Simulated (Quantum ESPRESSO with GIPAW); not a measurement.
# ¹⁵N powder pattern of BN at rest

BN (space group P6₃mc, No. 186). The magnetic shielding tensors come from a GIPAW calculation (PBEsol, Quantum ESPRESSO), with the atoms as given. The plot shows what the N site would give in a powder that doesn't spin, from the shielding tensor alone; couplings to other nuclei are left out, and 0.56 ppm of broadening is added. No reference line is used, so all values count from the isotropic shift.

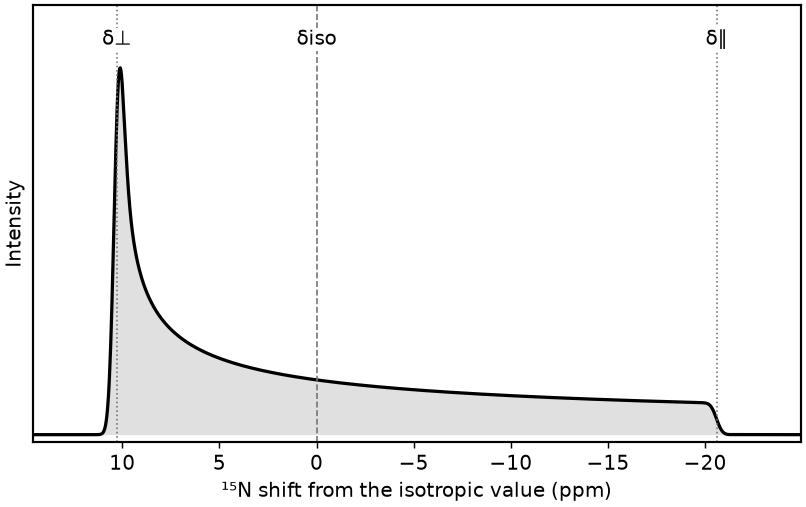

Each N atom has four B at 1.56 to 1.57 Å. Two of the three principal shifts coincide, so the pattern has one high edge at δ⊥ = 10.3 ppm, where the field lies across the unique axis, and runs out at δ∥ = −20.6 ppm, where it lies along it. Far more crystallites have the axis across the field than along it, which is why the edge at δ⊥ is the high one. The span is 30.9 ppm. Fast spinning at the magic angle would gather all this into one line at zero, the mean of the three. NMR of BN has been measured on another structure (P6₃/mmc).

Wall times in the study that this comes from, which may hold more runs than are used here (PBEsol, BN, 4 atoms, k-mesh 7×7×4, cutoff 55 Ry), all on 4 MPI ranks of Arm Neoverse V1, shared host:

| program | run | wall time |
| --- | --- | --- |
| Quantum ESPRESSO's pw.x | SCF | 4 s |
| Quantum ESPRESSO's gipaw.x | NMR shieldings | 30 s |

Each time is that of one step. Some steps read the files of earlier runs, which need not all be listed here.

[This study's Quantum ESPRESSO runs used a patched development version (8.0dev).]
